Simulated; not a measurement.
System: SnO2 (Cassiterite).

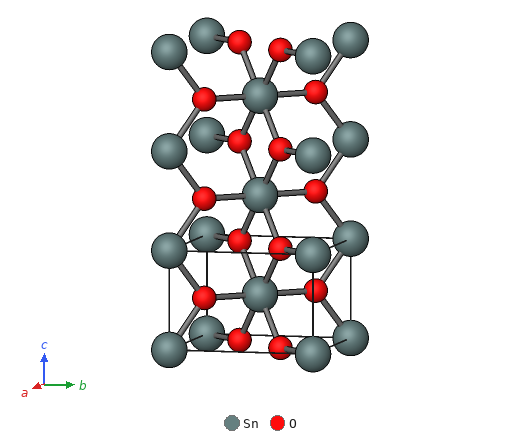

The structure (tin teal, oxygen red). 1×1×3 cells are drawn. Some periodic images of atoms are drawn too.

Symmetry: P4_2/mnm, No. 136, tetragonal system. The conventional cell has a = 4.738 Å, b = 4.738 Å, c = 3.187 Å, α = 90.00°, β = 90.00°, γ = 90.00°. Nearest to Sn lie 6 O at 2.05 to 2.06 Å. O has 3 Sn at 2.05 to 2.06 Å nearest. Farther neighbours and most contacts between anions are not listed.

```
Sn O
1.0
     4.73800    0.00000    0.00000
     0.00000    4.73800    0.00000
     0.00000    0.00000    3.18650
Sn O
2 4
Cartesian
  0.0000 0.0000 0.0000
  2.3690 2.3690 1.5933
  1.4550 1.4550 0.0000
  0.9140 3.8240 1.5933
  3.2830 3.2830 0.0000
  3.8240 0.9140 1.5933
```

The cell and positions come from the Crystallography Open Database and are kept as given unless a step says otherwise.

Gaps computed with an electronic-structure code without a self-energy: PBE 1.28 eV and HSE06+SOC 3.04 eV.

Question: What gap should G0W0 on PBE give (4×4×6 mesh, 1203 empty bands, screening to 380 eV, hard PAW files)?

About 3.04 eV: on its mesh the run moves the gap from 1.29 eV by +1.75 eV. Bands and cutoff are finite, so the gap is not at the basis limit. The miss can reach some tenths of an eV and take either sign; the mesh is an error of its own. The many-body steps are scalar-relativistic: spin-orbit coupling is not in them.

Wall times in the study that this comes from, which may hold more runs than are used here (SnO2, 6 atoms), all on 1 × NVIDIA H100 80GB HBM3 (shared by up to 3 runs) with 4 threads of AMD EPYC 7R13 (Zen 3), shared host:

| run | level | k-mesh | cutoff | empty bands | screening cutoff | frequencies | wall time |
| --- | --- | --- | --- | --- | --- | --- | --- |
| SCF and bands | PBE | 6×6×8 | 420 eV | – | – | – | 19 s |
| SCF and bands | HSE06, spin-orbit | 4×4×4 | 420 eV | – | – | – | 39 s |
| G0W0 | PBE | 4×4×6 | 930 eV | 1203 | 380 eV | contour deformation | 3.6 min |

[Paths, hosts, dates, memory and timing lines, banners, echoed tables and standing remarks are left out of the program output.]

[Logs are printed without paths, hosts, clocks, repeated set-up lines and the standing remarks that a program may print on its own settings, such as how far it seeks lower states.]

[Runs of the session that timed out or met a known fault of the program may be left out.]

[Cells called generated may have been cut or substituted from an entry of the Crystallography Open Database or the Materials Project.]

[Hosts, paths, dates, database ids (printed as entryN), source tags and the programs' standing remarks are cut or masked in the printed files.]
